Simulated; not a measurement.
# NaBr (singlet): one geometry, many settings at distance Br1–Na2 = 1.969 Å

What do other methods and options give for NaBr (singlet) at this geometry, and how long do they take?

The runs use an electronic-structure code, Gaussian basis; the settings change from run to run.

54 further runs of the same task are left out: 33 for a known fault of the program, 19 that didn't finish, 2 set aside as unsound or not needed. Runs told in other sessions of the task aren't counted.

## Step 1: The system

The geometry derives from a PBE0/def2-TZVP stationary point (not a proven minimum). One bond is set to the value named and the two fragments are kept rigid. No spin-orbit coupling is included. The filled d shell of Br may be among the frozen orbitals whatever the setting's name suggests.

2 atoms, charge 0, spin multiplicity 1.

Atoms are counted from 1 here; the program's logs count them from 0.

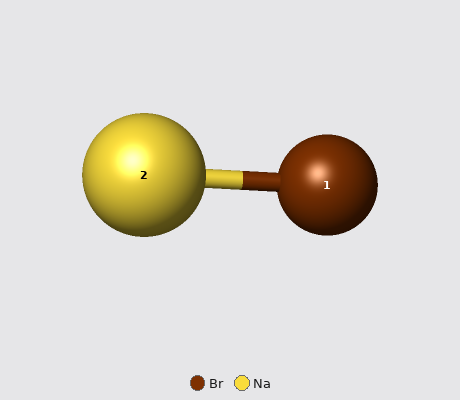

The structure; bromine brown, sodium yellow; atoms are numbered from 1 in the order of the file.

## Step 2: HF/cc-pVTZ-DK

File in.yaml:

```yaml
crystal:
  periodic: [false, false, false]
  atoms:
    - {symbol: Br, position_ang: [0.000000, 0.000000, 0.000000]}
    - {symbol: Na, position_ang: [0.000000, 0.000000, 1.969000]}
basis:
  gaussian: {orbitals: cc-pVTZ-DK}
magnetization: {spin_polarized: false}
hamiltonian: {xc: hf}
scf: {lower_state_search: off}
output: {orbitals: {seedname: orbitals}}
```

Launch:

```console
$ dft run in.yaml --threads 1 --pin off --events-out ev --progress --plain --max-ram 2393MiB
```

Output:

```text
Functional definition: HF
  name "HF"
  cite "Fock, Z. Phys. 61, 126 (1930) doi:10.1007/BF01340294"
  parent pbe
  exchange = exact_x
  correlation = 0
these checks for a lower state are left out or cut short: stability, starts, cluster_reference, orbital_swaps, neighbouring_geometries, increment
482 factors; integrals over basis functions are off by at most 8.4e-4 eV
mean field evaluation 1: about -75280.3278 eV, gradient 1.5e1 eV
mean field evaluation 2: about -75280.4003 eV, gradient 1.5e1 eV
mean field evaluation 4: about -75281.0601 eV, gradient 6.9e-1 eV
mean field evaluation 8: about -75281.0640 eV, gradient 2.4e-3 eV
mean field -75281.06402920 eV, -2766.5280757351 hartree, gradient 1.1e-6 eV, S^2 0.000000; 0 other end points of the search recorded, 0 dependent functions left out
reference -75281.06402920 eV, -2766.5280757351 hartree; 23, 23 occupied and 54, 54 virtual orbitals, 482 factors
Total energy: -75281.06402920 eV, -2766.5280757351 hartree
Relativity: scalar
Checks for a lower state left out: stability, starts, cluster_reference, orbital_swaps, neighbouring_geometries, increment
```

Run time: 0.6 s. Hardware: 1 thread of INTEL XEON PLATINUM 8581C at 2.10GHz, shared host.

## Step 3: HF/def2-TZVP

in.yaml, as its differences from that of step 2:

```diff
@@ -6,6 +6,5 @@
 basis:
-  gaussian: {orbitals: cc-pVTZ-DK}
+  gaussian: {orbitals: def2-TZVP}
 magnetization: {spin_polarized: false}
 hamiltonian: {xc: hf}
-scf: {lower_state_search: off}
 output: {orbitals: {seedname: orbitals}}
```

The command is unchanged.

Output:

```text
Functional definition: HF
  name "HF"
  cite "Fock, Z. Phys. 61, 126 (1930) doi:10.1007/BF01340294"
  parent pbe
  exchange = exact_x
  correlation = 0
775 factors; their error is unknown
mean field evaluation 1: about -74400.9789 eV, gradient 1.6e1 eV
mean field evaluation 2: about -74401.5702 eV, gradient 8.7e0 eV
mean field evaluation 4: about -74401.6450 eV, gradient 2.0e-1 eV
mean field evaluation 8: about -74403.5583 eV, gradient 1.4e-1 eV
mean field -74403.55837461 eV, -2734.2803377236 hartree, gradient 8.6e-6 eV, S^2 0.000000; 0 other end points of the search recorded, 0 dependent functions left out
reference -74403.55837461 eV, -2734.2803377236 hartree; 23, 23 occupied and 57, 57 virtual orbitals, 775 factors
Total energy: -74403.55837461 eV, -2734.2803377236 hartree
```

Wall time 0.45 s (1 thread of INTEL XEON PLATINUM 8581C at 2.10GHz, shared host).

## Step 4: BCCD on UHF/STO-3G

File in.yaml:

```yaml
crystal:
  periodic: [false, false, false]
  atoms:
    - {symbol: Br, position_ang: [0.000000, 0.000000, 0.000000]}
    - {symbol: Na, position_ang: [0.000000, 0.000000, 1.969000]}
basis:
  gaussian: {orbitals: STO-3G}
magnetization: {spin_polarized: true, initial_magnetization: 0}
correlation: {method: bccd, electrons: outside_noble_gas}
accuracy: high
```

Same command.

Output, cut to the lines that bear on the results:

```text
Functional definition: HF
  name "HF"
  cite "Fock, Z. Phys. 61, 126 (1930) doi:10.1007/BF01340294"
  parent pbe
[...]
379 factors; integrals over basis functions are off by at most 7.9e-9 eV
[...]
mean field -73594.16930841 eV, -2704.5358381644 hartree, gradient 4.5e-8 eV, S^2 0.000000; 0 other end points of the search recorded, 0 dependent functions left out
19 core orbitals not correlated: weight in the atoms' cores, before any rotation towards them, 0.999 or more for the frozen orbitals, at most 0.001 for the correlated occupied ones
reference -73594.16930841 eV, -2704.5358381644 hartree; 4, 4 occupied and 4, 4 virtual orbitals, 379 factors
second order -0.11685696 eV of doubles, -0.00000000 eV of singles
cycle   1  -0.12932960 eV  change   -1.2e-2 eV  update   1.4e-2
[...]
cycle  13  -0.13595826 eV  change   8.8e-11 eV  update  1.9e-10
Total energy: -73594.30526666 eV, -2704.5408345381 hartree
```

It took 0.45 s on 1 thread of INTEL XEON PLATINUM 8581C at 2.10GHz, shared host.

From the report: ⟨S²⟩ of the determinant 0.000 (pure singlet: 0.00); correlation -0.1360 eV; largest double amplitude 0.02.

## Step 5: MP2 on UHF/def2-mTZVP

File in.yaml:

```yaml
crystal:
  periodic: [false, false, false]
  atoms:
    - {symbol: Br, position_ang: [0.000000, 0.000000, 0.000000]}
    - {symbol: Na, position_ang: [0.000000, 0.000000, 1.969000]}
basis:
  gaussian: {orbitals: def2-mTZVP}
magnetization: {spin_polarized: true, initial_magnetization: 0}
correlation: {method: mp2, electrons: outside_noble_gas}
```

The command is unchanged.

Output:

```text
Functional definition: HF
  name "HF"
  cite "Fock, Z. Phys. 61, 126 (1930) doi:10.1007/BF01340294"
  parent pbe
  exchange = exact_x
  correlation = 0
479 factors; integrals over basis functions are off by at most 4.0e-4 eV
mean field evaluation 1: about -74402.7265 eV, gradient 1.0e1 eV
mean field evaluation 2: about -74402.7324 eV, gradient 1.0e1 eV
mean field evaluation 4: about -74403.3603 eV, gradient 5.6e-1 eV
mean field evaluation 8: about -74403.3635 eV, gradient 6.1e-4 eV
mean field -74403.36353120 eV, -2734.2731773605 hartree, gradient 4.1e-6 eV, S^2 0.000000; 0 other end points of the search recorded, 0 dependent functions left out
19 core orbitals not correlated: weight in the atoms' cores, before any rotation towards them, 0.996 or more for the frozen orbitals, at most 0.003 for the correlated occupied ones
reference -74403.36353120 eV, -2734.2731773605 hartree; 4, 4 occupied and 27, 27 virtual orbitals, 479 factors
second order -3.61633604 eV of doubles, -0.00000000 eV of singles
Total energy: -74406.97986725 eV, -2734.4060752589 hartree
```

Run time: 0.39 s. Hardware: 1 thread of INTEL XEON PLATINUM 8581C at 2.10GHz, shared host.

From the report: ⟨S²⟩ of the determinant 0.000 (pure singlet: 0.00).

## Step 6: HF/cc-pVDZ

File in.yaml:

```yaml
crystal:
  periodic: [false, false, false]
  atoms:
    - {symbol: Br, position_ang: [0.000000, 0.000000, 0.000000]}
    - {symbol: Na, position_ang: [0.000000, 0.000000, 1.969000]}
basis:
  gaussian: {orbitals: cc-pVDZ}
magnetization: {spin_polarized: true, initial_magnetization: 0}
hamiltonian: {xc: hf}
output: {forces: true, orbitals: {seedname: orbitals}}
```

The command is unchanged.

Output:

```text
Functional definition: HF
  name "HF"
  cite "Fock, Z. Phys. 61, 126 (1930) doi:10.1007/BF01340294"
  parent pbe
  exchange = exact_x
  correlation = 0
485 factors; integrals over basis functions are off by at most 2.8e-4 eV
mean field evaluation 1: about -74401.9849 eV, gradient 9.7e0 eV
mean field evaluation 2: about -74402.0306 eV, gradient 9.7e0 eV
mean field evaluation 4: about -74402.6755 eV, gradient 3.1e-1 eV
mean field evaluation 8: about -74402.6790 eV, gradient 1.9e-4 eV
mean field -74402.67901750 eV, -2734.2480219459 hartree, gradient 2.1e-5 eV, S^2 0.000000; 0 other end points of the search recorded, 0 dependent functions left out
the calculation of the forces begins
reference -74402.67901750 eV, -2734.2480219459 hartree; 23, 23 occupied and 22, 22 virtual orbitals, 485 factors
Total energy: -74402.67901750 eV, -2734.2480219459 hartree
Atom 0 at     0.000000     0.000000     0.000000 Å, force    -0.000000     0.000000   -10.245877 eV/Å
Atom 1 at     0.000000     0.000000     1.969000 Å, force     0.000000    -0.000000    10.245877 eV/Å
Dipole moment:     0.000000    -0.000000     1.539313 e Å
```

Wall time 0.75 s (1 thread of INTEL XEON PLATINUM 8581C at 2.10GHz, shared host).

From the report: ⟨S²⟩ of the determinant 0.000 (pure singlet: 0.00).

## Step 7: CCSDT on RHF/6-31G

File in.yaml:

```yaml
crystal:
  periodic: [false, false, false]
  atoms:
    - {symbol: Br, position_ang: [0.000000, 0.000000, 0.000000]}
    - {symbol: Na, position_ang: [0.000000, 0.000000, 1.969000]}
basis:
  gaussian: {orbitals: 6-31G}
magnetization: {spin_polarized: false}
correlation: {method: ccsdt, electrons: outside_noble_gas}
accuracy: high
```

Launched as before.

Output, cut to the lines that bear on the results:

```text
Functional definition: HF
  name "HF"
  cite "Fock, Z. Phys. 61, 126 (1930) doi:10.1007/BF01340294"
  parent pbe
[...]
657 factors; integrals over basis functions are off by at most 4.6e-9 eV
[...]
mean field -74393.11405629 eV, -2733.8965161048 hartree, gradient 2.8e-8 eV, S^2 0.000000; 0 other end points of the search recorded, 0 dependent functions left out
19 core orbitals not correlated: weight in the atoms' cores, before any rotation towards them, 0.996 or more for the frozen orbitals, at most 0.003 for the correlated occupied ones
reference -74393.11405629 eV, -2733.8965161048 hartree; 4, 4 occupied and 19, 19 virtual orbitals, 657 factors
second order -1.05298379 eV of doubles, -0.00000000 eV of singles
cycle   1  -1.16604106 eV  change   -1.1e-1 eV  update   4.2e-2
[...]
cycle  20  -1.23941157 eV  change  -4.9e-10 eV  update  5.1e-10
Total energy: -74394.35346785 eV, -2733.9420636397 hartree
```

Run time: 1.1 s. Hardware: 1 thread of INTEL XEON PLATINUM 8581C at 2.10GHz, shared host.

From the report: correlation -1.2394 eV; T1 0.012; largest double amplitude 0.04.

## Step 8: MP2 on UHF/cc-pVDZ

File in.yaml:

```yaml
crystal:
  periodic: [false, false, false]
  atoms:
    - {symbol: Br, position_ang: [0.000000, 0.000000, 0.000000]}
    - {symbol: Na, position_ang: [0.000000, 0.000000, 1.969000]}
basis:
  gaussian: {orbitals: cc-pVDZ}
magnetization: {spin_polarized: true, initial_magnetization: 0}
correlation: {method: mp2, electrons: outside_noble_gas}
accuracy: high
scf: {lower_state_search: light}
```

Same command.

Output:

```text
Functional definition: HF
  name "HF"
  cite "Fock, Z. Phys. 61, 126 (1930) doi:10.1007/BF01340294"
  parent pbe
  exchange = exact_x
  correlation = 0
844 factors; integrals over basis functions are off by at most 4.6e-9 eV
mean field evaluation 1: about -74401.9977 eV, gradient 9.6e0 eV
mean field evaluation 2: about -74402.0389 eV, gradient 9.7e0 eV
mean field evaluation 4: about -74402.6768 eV, gradient 3.2e-1 eV
mean field evaluation 8: about -74402.6792 eV, gradient 5.6e-4 eV
mean field -74402.67917535 eV, -2734.2480277467 hartree, gradient 7.8e-8 eV, S^2 0.000000; 0 other end points of the search recorded, 0 dependent functions left out
19 core orbitals not correlated: weight in the atoms' cores, before any rotation towards them, 0.996 or more for the frozen orbitals, at most 0.003 for the correlated occupied ones
reference -74402.67917535 eV, -2734.2480277467 hartree; 4, 4 occupied and 22, 22 virtual orbitals, 844 factors
second order -3.25625024 eV of doubles, -0.00000000 eV of singles
Total energy: -74405.93542559 eV, -2734.3676927359 hartree
```

It took 1.1 s on 1 thread of INTEL XEON PLATINUM 8581C at 2.10GHz, shared host.

From the report: ⟨S²⟩ of the determinant 0.000 (pure singlet: 0.00).

## Step 9: HF/cc-pVDZ

File in.yaml:

```yaml
crystal:
  periodic: [false, false, false]
  atoms:
    - {symbol: Br, position_ang: [0.000000, 0.000000, 0.000000]}
    - {symbol: Na, position_ang: [0.000000, 0.000000, 1.969000]}
basis:
  gaussian: {orbitals: cc-pVDZ}
magnetization: {spin_polarized: false}
hamiltonian: {xc: hf}
accuracy: high
output: {orbitals: {seedname: orbitals}}
```

The command is unchanged.

Output:

```text
Functional definition: HF
  name "HF"
  cite "Fock, Z. Phys. 61, 126 (1930) doi:10.1007/BF01340294"
  parent pbe
  exchange = exact_x
  correlation = 0
844 factors; integrals over basis functions are off by at most 4.6e-9 eV
mean field evaluation 1: about -74401.9008 eV, gradient 1.4e1 eV
mean field evaluation 2: about -74402.0063 eV, gradient 1.4e1 eV
mean field evaluation 4: about -74402.6716 eV, gradient 4.6e-1 eV
mean field evaluation 8: about -74402.6792 eV, gradient 3.2e-4 eV
mean field evaluation 16: about -74402.6792 eV, gradient 1.1e-8 eV
mean field -74402.67917535 eV, -2734.2480277467 hartree, gradient 1.1e-8 eV, S^2 0.000000; 0 other end points of the search recorded, 0 dependent functions left out
reference -74402.67917535 eV, -2734.2480277467 hartree; 23, 23 occupied and 22, 22 virtual orbitals, 844 factors
Total energy: -74402.67917535 eV, -2734.2480277467 hartree
```

It took 0.97 s on 1 thread of INTEL XEON PLATINUM 8581C at 2.10GHz, shared host.

## Step 10: BCCD(T) on RHF/cc-pVDZ

in.yaml, as its differences from that of step 9:

```diff
@@ -8,4 +8,3 @@
 magnetization: {spin_polarized: false}
-hamiltonian: {xc: hf}
+correlation: {method: bccd_t, electrons: outside_noble_gas}
 accuracy: high
-output: {orbitals: {seedname: orbitals}}
```

Same command.

Output, cut to the lines that bear on the results:

```text
Functional definition: HF
  name "HF"
  cite "Fock, Z. Phys. 61, 126 (1930) doi:10.1007/BF01340294"
  parent pbe
[...]
844 factors; integrals over basis functions are off by at most 4.6e-9 eV
[...]
mean field -74402.67917535 eV, -2734.2480277467 hartree, gradient 1.1e-8 eV, S^2 0.000000; 0 other end points of the search recorded, 0 dependent functions left out
19 core orbitals not correlated: weight in the atoms' cores, before any rotation towards them, 0.996 or more for the frozen orbitals, at most 0.003 for the correlated occupied ones
reference -74402.67917535 eV, -2734.2480277467 hartree; 4, 4 occupied and 22, 22 virtual orbitals, 844 factors
second order -3.25625024 eV of doubles, -0.00000000 eV of singles
cycle   1  -3.49190636 eV  change   -2.4e-1 eV  update   3.1e-2
[...]
cycle  19  -3.54187269 eV  change   4.0e-10 eV  update  9.5e-10
perturbative correction -0.04619096 eV, -0.0016974864 hartree
Total energy: -74406.26723900 eV, -2734.3798866537 hartree
```

It took 1.3 s on 1 thread of INTEL XEON PLATINUM 8581C at 2.10GHz, shared host.

From the report: correlation -3.5881 eV; largest double amplitude 0.04.

## Step 11: The runs in one table

Where basis and cores are those of an earlier RCCSDTQ/cc-pVDZ run (-74406.2793 eV), and the records show the same count of frozen orbitals and kind of state, the miss against it is given; a blank cell means that this couldn't be shown.

```csv
level,correlated,functions,energy (eV),from RCCSDTQ (meV),time
HF/cc-pVTZ-DK,,77,-75281.0640,,0.6 s
HF/def2-TZVP,,80,-74403.5584,,0.45 s
BCCD on UHF/STO-3G,outside noble gas,27,-73594.3053,,0.45 s
MP2 on UHF/def2-mTZVP,outside noble gas,50,-74406.9799,,0.39 s
HF/cc-pVDZ,,45,-74402.6790,3600.3,0.75 s
CCSDT on RHF/6-31G,outside noble gas,42,-74394.3535,,1.1 s
MP2 on UHF/cc-pVDZ,outside noble gas,45,-74405.9354,343.9,1.1 s
HF/cc-pVDZ,,45,-74402.6792,3600.1,0.97 s
BCCD(T) on RHF/cc-pVDZ,outside noble gas,45,-74406.2672,12.1,1.3 s
```

## Step 12: What came out

```
quantity                          value
    runs                              9
quickest  MP2 on UHF/def2-mTZVP, 0.39 s
 slowest  BCCD(T) on RHF/cc-pVDZ, 1.3 s
```

What this shows: Total energies in different bases, with other cores or another treatment of relativity can't be set against each other. «valence» and «outside noble gas» are the program's key words; the logs give how many orbitals each freezes, and for Ga to Kr the 3d shell needn't follow the word's plain sense. BCCD(T) on RHF/cc-pVDZ took 3 times as long as MP2 on UHF/def2-mTZVP; the jobs differ in more than the method. Among the correlated runs with a miss given, it spans +12 to +344 meV. Hartree-Fock, CASSCF and CASCI lack dynamic correlation by design.

Hardware for the timed runs behind this: one thread of Intel Xeon Platinum 8581C. The machines were shared with other jobs. The program was a development build.
